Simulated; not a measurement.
# CH₃NOS: inputs that go wrong

Aim: try 3 inputs for CH₃NOS as typed, read how each ends, and find what has to change.

Method: the settings change from run to run; program: unnamed code, Gaussian basis.

### Step 1. The geometry

The geometry comes from an earlier relaxation with PBE0-D4 in a triple-zeta def2 set; it is a stationary point, not always the lowest conformer.

SMILES `NC(O)=S`, 7 atoms, charge 0, spin multiplicity 1.

Atoms are counted from 1 here; the program's logs count them from 0.

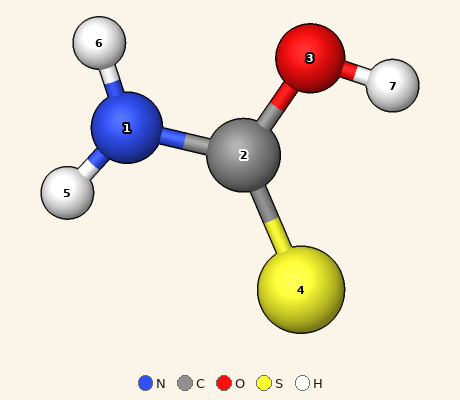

The structure; nitrogen blue, carbon grey, oxygen red, sulfur yellow, hydrogen white; atoms are numbered from 1 in the order of the file.

### Step 2. Input 1

File in.yaml:

```yaml
crystal:
  periodic: [false, false, false]
  atoms:
    - {symbol: N, position_ang: [-0.454024, 0.918920, -0.119130]}
    - {symbol: C, position_ang: [-0.040709, -0.338697, 0.050981]}
    - {symbol: O, position_ang: [1.290528, -0.425292, -0.043129]}
    - {symbol: S, position_ang: [-1.011294, -1.637826, 0.340406]}
    - {symbol: H, position_ang: [-1.435359, 1.116380, -0.072451]}
    - {symbol: H, position_ang: [0.206558, 1.656373, -0.293168]}
    - {symbol: H, position_ang: [1.505500, -1.357759, 0.090689]}
basis:
  gaussian: {orbitals: "6-31++G**"}
hamiltonian: {xc: {name: PBE0}, dispersion: d4}
```

Run with:

```bash
$ dft run in.yaml --threads 2 --pin off --events-out ev --progress --plain --max-ram 4352MiB
```

Log:

```text
Functional definition: PBE0
  name "PBE0"
  cite "Adamo & Barone, J. Chem. Phys. 110, 6158 (1999) doi:10.1063/1.478522"
  cite "Perdew, Burke & Ernzerhof, Phys. Rev. Lett. 77, 3865 (1996) doi:10.1103/PhysRevLett.77.3865"
  parent pbe
  parameter a = 0.25
  parameter kappa = 0.804
  parameter beta = 0.06672455060314922
  exchange = (1 - a)*pbe_x(kappa = kappa, mu = beta*pi^2/3) + a*exact_x
  correlation = pbe_c(beta = beta)
1012 factors; their error is unknown
mean field evaluation 1: about -15442.8337 eV, gradient 6.0e1 eV
mean field evaluation 2: about -15434.9939 eV, gradient 8.4e1 eV
mean field evaluation 4: about -15449.5743 eV, gradient 4.4e0 eV
mean field evaluation 8: about -15449.6285 eV, gradient 2.1e-1 eV
mean field evaluation 16: about -15449.7099 eV, gradient 1.3e-4 eV
mean field -15449.70993937 eV, -567.7663680822 hartree, gradient 3.1e-5 eV, S^2 0.000000; 0 other end points of the search recorded, 0 dependent functions left out
reference -15449.70998409 eV, -567.7663697259 hartree; 20, 20 occupied and 78, 78 virtual orbitals, 1012 factors
Total energy: -15449.81592765 eV, -567.7702630799 hartree
```

It took 1.6 s on 2 threads of Arm Neoverse V1, shared host.

The program accepted this input and the run converged.

### Step 3. Input 2

File in.yaml:

```yaml
crystal:
  periodic: [false, false, false]
  atoms:
    - {symbol: N, position_ang: [-0.454024, 0.918920, -0.119130]}
    - {symbol: C, position_ang: [-0.040709, -0.338697, 0.050981]}
    - {symbol: O, position_ang: [1.290528, -0.425292, -0.043129]}
    - {symbol: S, position_ang: [-1.011294, -1.637826, 0.340406]}
    - {symbol: H, position_ang: [-1.435359, 1.116380, -0.072451]}
    - {symbol: H, position_ang: [0.206558, 1.656373, -0.293168]}
    - {symbol: H, position_ang: [1.505500, -1.357759, 0.090689]}
basis:
  gaussian: {orbitals: def2-SVP}
hamiltonian: {xc: {name: M06-2X}, dispersion: d3bj}
```

The command is unchanged.

Log:

```text
Error: YAML parse error: error: line 13 column 19: hamiltonian.xc: no functional is named "M06-2X"; the names, which are not case-sensitive, are SVWN5, SPW92, PBE, PBE0, PBEsol, revPBE, revPBE0, RPBE, rPW86-PBE, HSE06, wPBEh, LC-wPBE, HISS, HF, BLYP, B3LYP, B3LYP5, BHLYP, CAM-B3LYP, r2SCAN, r2SCANh, r2SCAN0, r2SCAN50, B97, wB97, wB97X, wB97X-V, B97M-V, wB97M-V, B2PLYP, B2GP-PLYP, PBE0-DH, PBE-QIDH
  --> <input>:13:19
   |
11 | basis:
12 |   gaussian: {orbitals: def2-SVP}
13 | hamiltonian: {xc: {name: M06-2X}, dispersion: d3bj}
   |                   ^ hamiltonian.xc: no functional is named "M06-2X"; the names, which are not case-sensitive, are SVWN5, SPW92, PBE, PBE0, PBEsol, revPBE, revPBE0, RPBE, rPW86-PBE, HSE06, wPBEh, LC-wPBE, HISS, HF, BLYP, B3LYP, B3LYP5, BHLYP, CAM-B3LYP, r2SCAN, r2SCANh, r2SCAN0, r2SCAN50, B97, wB97, wB97X, wB97X-V, B97M-V, wB97M-V, B2PLYP, B2GP-PLYP, PBE0-DH, PBE-QIDH
```

It took 0.05 s on 2 threads of Arm Neoverse V1, shared host.

Diagnosis: Refused before any calculation. The method's name isn't one that the program takes here. To mend it, name a functional that the program knows.

### Step 4. Input 3

File in.yaml:

```yaml
crystal:
  periodic: [false, false, false]
  atoms:
    - {symbol: N, position_ang: [-0.567530, 1.148650, -0.148912]}
    - {symbol: C, position_ang: [-0.050887, -0.423371, 0.063726]}
    - {symbol: O, position_ang: [1.613160, -0.531614, -0.053911]}
    - {symbol: S, position_ang: [-1.264117, -2.047282, 0.425508]}
    - {symbol: H, position_ang: [-1.794199, 1.395475, -0.090564]}
    - {symbol: H, position_ang: [0.258198, 2.070466, -0.366460]}
    - {symbol: H, position_ang: [1.881875, -1.697199, 0.113362]}
basis:
  gaussian: {orbitals: cc-pVTZ, fitting: {mean_field: cc-pVTZ-jkfit}}
magnetization: {spin_polarized: true, initial_magnetization: 1}
hamiltonian: {xc: {name: wB97M-V}}
```

The command is unchanged.

Log:

```text
Error: a molecule whose nuclei and cores have a total charge of 40 cannot have a net charge of 0 together with 1 unpaired electrons
```

Run time: 0.05 s. Hardware: 2 threads of Arm Neoverse V1, shared host.

**Diagnosis.** The program refused the input. The number of unpaired electrons doesn't fit the electron count. Its coordinates are also moved off the relaxed structure. Fix: make charge and initial_magnetization agree: an even electron count takes an even number of unpaired electrons.

### Step 5. How the tries ended

| input | level | ended | cause | time |
| --- | --- | --- | --- | --- |
| 1 | PBE0/6-31++G** | converged |  | 1.6 s |
| 2 | M06-2X/def2-SVP | refused | the method's name isn't one that the program takes here | 0.05 s |
| 3 | wB97M-V/cc-pVTZ | refused | the number of unpaired electrons doesn't fit the electron count | 0.05 s |

1 converged, 2 refused. A refusal costs next to no computing time.
